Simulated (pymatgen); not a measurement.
# Diffraction lines of Ag

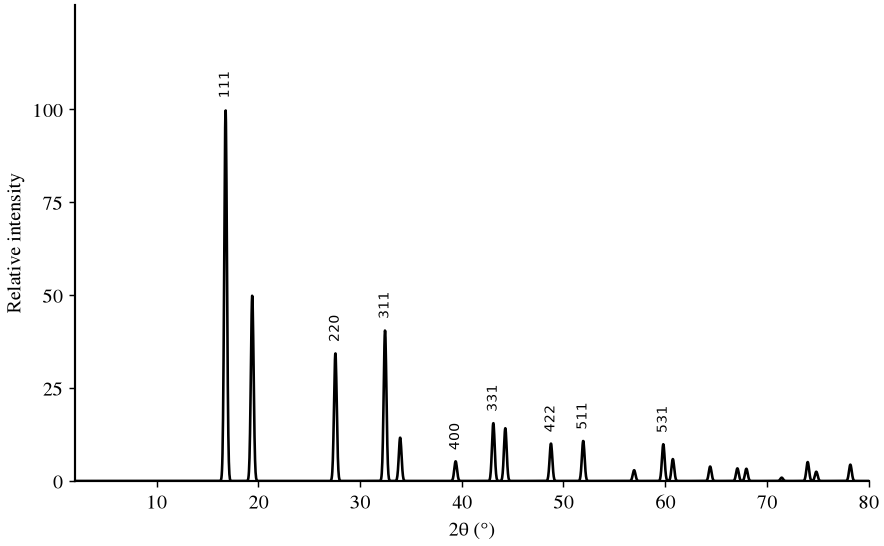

Silver (Ag), cubic, space group Fm3̄m (No. 225), with a = 4.085 Å. The X-ray powder pattern was calculated from the crystal structure from 2° to 80° for X-rays of 0.6887 Å (kinematic theory, neutral, spherical atoms, the atoms at rest). Lines under 0.5 % of the strongest are left out. Each line is drawn as a peak 0.31° wide.

The strongest line is (111) at 2θ = 16.79°, which by Bragg's law belongs to a spacing of 2.359 Å. The next strongest, (200) at 19.41°, reaches 50 % of it. Beyond 49° no line exceeds 11 %; atomic scattering factors for X-rays fall with angle. In a cubic cell a = d√(h² + k² + l²); (420) at 44.29° has d = 0.9135 Å and so gives a = 0.9135 × √20 = 4.085 Å. Four lines reach a fifth of the strongest: (111), (200), (220) and (311).

Measured cost: 2.6 s on 1 thread of Arm Neoverse N1, shared host (pymatgen, X-ray powder pattern, Ag).
